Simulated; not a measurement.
# C₂H₅BClN: single points with varied inputs, part 2 of 2

Gaussian basis; the settings change from run to run.

### Step 7. SVWN5/cc-pVTZ

This run has atoms shaken by 0.15 Å, the search for lower states set to full.

Input file in.yaml:

```yaml
crystal:
  periodic: [false, false, false]
  atoms:
    - {symbol: B, position_ang: [-1.563781, 1.539056, -0.696920]}
    - {symbol: N, position_ang: [-0.468735, 0.361908, -0.555959]}
    - {symbol: C, position_ang: [0.218929, -0.370487, -0.218485]}
    - {symbol: C, position_ang: [0.612596, -0.801668, 0.902173]}
    - {symbol: Cl, position_ang: [1.120445, -1.066541, -1.471635]}
    - {symbol: H, position_ang: [-2.604550, 1.138735, -0.697810]}
    - {symbol: H, position_ang: [-1.224538, 2.552430, -0.968160]}
    - {symbol: H, position_ang: [2.052456, -0.924040, 1.024339]}
    - {symbol: H, position_ang: [0.474612, -0.483797, 1.862056]}
    - {symbol: H, position_ang: [0.687411, -2.132326, 1.059457]}
basis:
  gaussian: {orbitals: cc-pVTZ}
hamiltonian: {xc: {name: SVWN5}}
scf: {lower_state_search: full}
output: {forces: true}
```

Run with:

```
dft run in.yaml --threads 4 --pin off --events-out ev --progress --plain --max-ram 10444MiB
```

Standard output, cut to the lines that bear on the results:

```text
Functional definition: SVWN5
  name "SVWN5"
  cite "Dirac, Proc. Camb. Phil. Soc. 26, 376 (1930) doi:10.1017/S0305004100016108"
  cite "Slater, Phys. Rev. 81, 385 (1951) doi:10.1103/PhysRev.81.385"
  cite "Vosko, Wilk & Nusair, Can. J. Phys. 58, 1200 (1980) doi:10.1139/p80-159"
[...]
1288 factors; their error is unknown
[...]
mean field -16760.52258231 eV, -615.9378442095 hartree, gradient 1.3e-5 eV, S^2 0.000000; 0 other end points of the search recorded, 0 dependent functions left out
[...]
reference -16760.52262519 eV, -615.9378457853 hartree; 23, 23 occupied and 201, 201 virtual orbitals, 1288 factors
Total energy: -16760.52262519 eV, -615.9378457853 hartree
Atom 0 at    -1.563781     1.539056    -0.696920 Å, force     4.563314    -5.904469     0.683452 eV/Å
Atom 1 at    -0.468735     0.361908    -0.555959 Å, force   -20.489923    21.817439    -6.919191 eV/Å
Atom 2 at     0.218929    -0.370487    -0.218485 Å, force    11.390636   -11.490135    -0.095040 eV/Å
Atom 3 at     0.612596    -0.801668     0.902173 Å, force     9.074670    -9.531432     9.210180 eV/Å
Atom 4 at     1.120445    -1.066541    -1.471635 Å, force     2.545515    -2.563990    -3.496395 eV/Å
Atom 5 at    -2.604550     1.138735    -0.697810 Å, force    -2.230334    -0.759261     0.044123 eV/Å
Atom 6 at    -1.224538     2.552430    -0.968160 Å, force     1.082873     2.538898    -0.353587 eV/Å
Atom 7 at     2.052456    -0.924040     1.024339 Å, force    -3.750052     0.753205    -0.700131 eV/Å
Atom 8 at     0.474612    -0.483797     1.862056 Å, force    -1.428071     1.556537     2.397984 eV/Å
Atom 9 at     0.687411    -2.132326     1.059457 Å, force    -0.758627     3.583207    -0.771396 eV/Å
Dipole moment:     0.000923    -0.011943     0.492288 e Å
```

It took 1.2 s on 4 threads of Arm Neoverse V2, shared host.

Largest force 30.720 eV/Å, dipole 2.37 D.

### Step 8. B97/aug-pcseg-2

Set apart from the defaults: a grid of angular degree 47, finite nuclei, the search for lower states set to full.

Input file in.yaml:

```yaml
crystal:
  periodic: [false, false, false]
  atoms:
    - {symbol: B, position_ang: [-1.413995, 1.423444, -0.716049]}
    - {symbol: N, position_ang: [-0.474629, 0.469534, -0.470594]}
    - {symbol: C, position_ang: [0.378604, -0.400357, -0.317155]}
    - {symbol: C, position_ang: [0.924520, -0.901365, 0.975425]}
    - {symbol: Cl, position_ang: [1.093795, -1.200998, -1.721269]}
    - {symbol: H, position_ang: [-2.563780, 1.097884, -0.776342]}
    - {symbol: H, position_ang: [-1.061649, 2.559692, -0.844254]}
    - {symbol: H, position_ang: [2.005257, -0.748667, 1.006052]}
    - {symbol: H, position_ang: [0.451801, -0.375770, 1.803394]}
    - {symbol: H, position_ang: [0.743276, -1.974497, 1.063793]}
basis:
  gaussian: {orbitals: aug-pcseg-2, final_grid: {core_spheres: 20, valence_spheres: 16, degree: 47}, nuclear_model: gaussian}
hamiltonian: {xc: {name: B97}}
scf: {lower_state_search: full}
output: {forces: true}
```

Launched as before.

Standard output, cut to the lines that bear on the results:

```text
Functional definition: B97
  name "B97"
  cite "Becke, J. Chem. Phys. 107, 8554 (1997) doi:10.1063/1.475007"
[...]
      + integral(e_c_pw_opposite_spin*poly(b97_u_opposite, cos0, cos1, cos2))
1424 factors; their error is unknown
[...]
mean field -16844.01616718 eV, -619.0061768597 hartree, gradient 2.8e-5 eV, S^2 0.000000; 0 other end points of the search recorded, 0 dependent functions left out
[...]
reference -16844.01620978 eV, -619.0061784250 hartree; 23, 23 occupied and 326, 326 virtual orbitals, 1424 factors
Total energy: -16844.01620978 eV, -619.0061784250 hartree
Atom 0 at    -1.413995     1.423444    -0.716049 Å, force    -0.164671     0.167799    -0.038028 eV/Å
Atom 1 at    -0.474629     0.469534    -0.470594 Å, force    -0.156910     0.160279    -0.018482 eV/Å
Atom 2 at     0.378604    -0.400357    -0.317155 Å, force    -0.027380     0.035519     0.154759 eV/Å
Atom 3 at     0.924520    -0.901365     0.975425 Å, force     0.107807    -0.098917     0.260532 eV/Å
Atom 4 at     1.093795    -1.200998    -1.721269 Å, force     0.211277    -0.237078    -0.427725 eV/Å
Atom 5 at    -2.563780     1.097884    -0.776342 Å, force     0.034452     0.028682    -0.001443 eV/Å
Atom 6 at    -1.061649     2.559692    -0.844254 Å, force    -0.029604    -0.033856     0.001241 eV/Å
Atom 7 at     2.005257    -0.748667     1.006052 Å, force     0.017098    -0.002759     0.022289 eV/Å
Atom 8 at     0.451801    -0.375770     1.803394 Å, force     0.004409    -0.003456     0.023972 eV/Å
Atom 9 at     0.743276    -1.974497     1.063793 Å, force     0.003523    -0.016214     0.022885 eV/Å
Dipole moment:     0.180314    -0.167298     0.387935 e Å
```

Run time: 9.5 s. Hardware: 4 threads of Arm Neoverse V2, shared host; peak memory 1.3 GiB.

Largest force 0.533 eV/Å, dipole 2.21 D.

### Step 9. wB97X-V/ANO-RCC-VTZP

This run has atoms shaken by 0.03 Å.

Input file in.yaml:

```yaml
crystal:
  periodic: [false, false, false]
  atoms:
    - {symbol: B, position_ang: [-1.420157, 1.404336, -0.755004]}
    - {symbol: N, position_ang: [-0.469173, 0.514944, -0.469086]}
    - {symbol: C, position_ang: [0.387902, -0.402955, -0.349213]}
    - {symbol: C, position_ang: [1.013209, -0.960370, 0.956572]}
    - {symbol: Cl, position_ang: [1.098073, -1.265774, -1.693485]}
    - {symbol: H, position_ang: [-2.557985, 1.149562, -0.731799]}
    - {symbol: H, position_ang: [-1.084394, 2.531982, -0.839134]}
    - {symbol: H, position_ang: [1.977443, -0.760246, 0.966186]}
    - {symbol: H, position_ang: [0.491910, -0.353687, 1.781158]}
    - {symbol: H, position_ang: [0.663482, -2.002288, 1.051316]}
basis:
  gaussian: {orbitals: ANO-RCC-VTZP}
hamiltonian: {xc: {name: wB97X-V}}
```

Launched as before.

Standard output, cut to the lines that bear on the results:

```text
Functional definition: wB97X-V
  name "wB97X-V"
  cite "Mardirossian & Head-Gordon, Phys. Chem. Chem. Phys. 16, 9904 (2014) doi:10.1039/C3CP54374A"
  cite "Becke, J. Chem. Phys. 107, 8554 (1997) doi:10.1063/1.475007"
  cite "Vydrov & Van Voorhis, J. Chem. Phys. 133, 244103 (2010) doi:10.1063/1.3521275"
[...]
      + integral(e_c_pw_opposite_spin*poly(b97_u_opposite, cos0, cos1)) + vv10(b, c)
1550 factors; their error is unknown
388 factors; integrals over basis functions are off by at most 1.2e-5 eV
[...]
mean field -16883.91535610 eV, -620.4724450078 hartree, gradient 4.2e-5 eV, S^2 0.000000; 0 other end points of the search recorded, 0 dependent functions left out
reference -16883.91535320 eV, -620.4724449011 hartree; 23, 23 occupied and 201, 201 virtual orbitals, 1550 factors
Total energy: -16883.91535320 eV, -620.4724449011 hartree
Relativity: scalar
```

Wall time 9 s (4 threads of Arm Neoverse V2, shared host); peak memory 0.72 GiB.

### Step 10. PBE0-DH/def2-mTZVP

Options: high accuracy.

Input file in.yaml:

```yaml
crystal:
  periodic: [false, false, false]
  atoms:
    - {symbol: B, position_ang: [-1.413995, 1.423444, -0.716049]}
    - {symbol: N, position_ang: [-0.474629, 0.469534, -0.470594]}
    - {symbol: C, position_ang: [0.378604, -0.400357, -0.317155]}
    - {symbol: C, position_ang: [0.924520, -0.901365, 0.975425]}
    - {symbol: Cl, position_ang: [1.093795, -1.200998, -1.721269]}
    - {symbol: H, position_ang: [-2.563780, 1.097884, -0.776342]}
    - {symbol: H, position_ang: [-1.061649, 2.559692, -0.844254]}
    - {symbol: H, position_ang: [2.005257, -0.748667, 1.006052]}
    - {symbol: H, position_ang: [0.451801, -0.375770, 1.803394]}
    - {symbol: H, position_ang: [0.743276, -1.974497, 1.063793]}
basis:
  gaussian: {orbitals: def2-mTZVP}
hamiltonian: {xc: {name: PBE0-DH}}
accuracy: high
output: {forces: true}
```

Same command.

Standard output, cut to the lines that bear on the results:

```text
Functional definition: PBE0-DH
  name "PBE0-DH"
  cite "Brémond & Adamo, J. Chem. Phys. 135, 024106 (2011) doi:10.1063/1.3604569"
  cite "Perdew, Burke & Ernzerhof, Phys. Rev. Lett. 77, 3865 (1996) doi:10.1103/PhysRevLett.77.3865"
[...]
2334 factors; integrals over basis functions are off by at most 3.8e-9 eV
[...]
mean field -16832.90314020 eV, -618.5977806509 hartree, gradient 4.6e-8 eV, S^2 0.000000; 0 other end points of the search recorded, 0 dependent functions left out
9 core orbitals not correlated: weight in the atoms' cores, before any rotation towards them, 1.000 or more for the frozen orbitals, at most 0.000 for the correlated occupied ones
reference -16832.90314232 eV, -618.5977807288 hartree; 14, 14 occupied and 90, 90 virtual orbitals, 2334 factors
second order -22.33866792 eV of doubles, -0.00000000 eV of singles
[...]
Total energy: -16835.69547581 eV, -618.7003970918 hartree
Atom 0 at    -1.413995     1.423444    -0.716049 Å, force    -0.108559     0.110039    -0.039758 eV/Å
Atom 1 at    -0.474629     0.469534    -0.470594 Å, force     0.134531    -0.135833     0.056363 eV/Å
Atom 2 at     0.378604    -0.400357    -0.317155 Å, force    -0.213618     0.230802     0.236639 eV/Å
Atom 3 at     0.924520    -0.901365     0.975425 Å, force     0.040042    -0.039963     0.033249 eV/Å
Atom 4 at     1.093795    -1.200998    -1.721269 Å, force     0.110801    -0.123600    -0.208559 eV/Å
Atom 5 at    -2.563780     1.097884    -0.776342 Å, force     0.144487     0.042932     0.008449 eV/Å
Atom 6 at    -1.061649     2.559692    -0.844254 Å, force    -0.046249    -0.142889     0.016856 eV/Å
Atom 7 at     2.005257    -0.748667     1.006052 Å, force    -0.141449    -0.013195     0.007022 eV/Å
Atom 8 at     0.451801    -0.375770     1.803394 Å, force     0.062333    -0.069385    -0.109977 eV/Å
Atom 9 at     0.743276    -1.974497     1.063793 Å, force     0.017681     0.141093    -0.000284 eV/Å
Dipole moment:     0.175000    -0.161151     0.402949 e Å
```

Wall time 9 s (4 threads of Arm Neoverse V2, shared host); peak memory 0.57 GiB.

Largest force 0.394 eV/Å, dipole 2.25 D.

### Step 11. All runs side by side

| level | charge | multiplicity | geometry | functions | energy (eV) | time |
| --- | --- | --- | --- | --- | --- | --- |
| BLYP/aug-cc-pVDZ | 0 | 3 | shaken, point charge | 164 | -16839.230 | 1.6 s |
| SPW92/STO-3G | 0 | 1 | scaled | 34 | -16571.550 | 0.25 s |
| SVWN5/cc-pVDZ | 0 | 1 | relaxed, point charge | 99 | -16764.733 | 0.55 s |
| RPA/def2-SVP | 0 | 1 | relaxed | 99 | -16851.996 | 1.3 s |
| wB97X-V/def2-mTZVPP | 0 | 1 | relaxed | 133 | -16843.213 | 3.1 s |
| SVWN5/cc-pVTZ | 0 | 1 | shaken | 224 | -16760.523 | 1.2 s |
| B97/aug-pcseg-2 | 0 | 1 | relaxed | 349 | -16844.016 | 9.5 s |
| wB97X-V/ANO-RCC-VTZP | 0 | 1 | shaken | 224 | -16883.915 | 9 s |
| PBE0-DH/def2-mTZVP | 0 | 1 | relaxed | 113 | -16835.695 | 9 s |

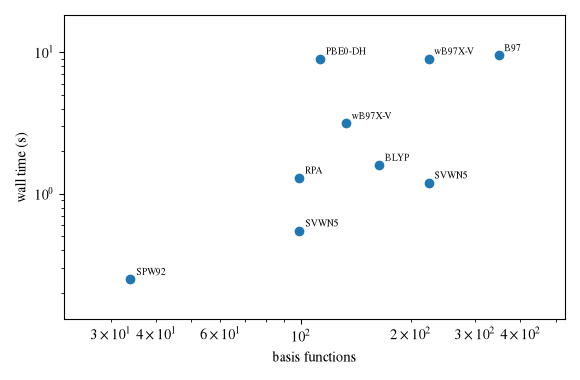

Wall time against the number of basis functions (shared host).

### Step 12. Results

The summary covers parts 1 to 2.

```
                                         quantity                   value
                                             runs                       9
                                         quickest    SPW92/STO-3G, 0.25 s
                                          slowest  B97/aug-pcseg-2, 9.5 s
spread of total energies, same state and geometry                 16.3 eV
                  dipole, same state and geometry          2.21 to 2.25 D
```

What this shows: Run time spans a factor of 38, from SPW92/STO-3G to B97/aug-pcseg-2. The jobs differ in tasks and options as well as level. The totals spread over 16 eV; they can't be compared across methods or bases. Some of these runs are scalar-relativistic and others not, which shifts the totals of all-electron atoms past neon by several eV an atom and more; core potentials, where a basis has them, take the core out of the total altogether. At the PBE0-D4/def2-TZVP geometry and in the same state, the sound runs without point charges leave forces up to 0.53 eV/Å (B97/aug-pcseg-2), against 30.7 eV/Å where the atoms were moved.
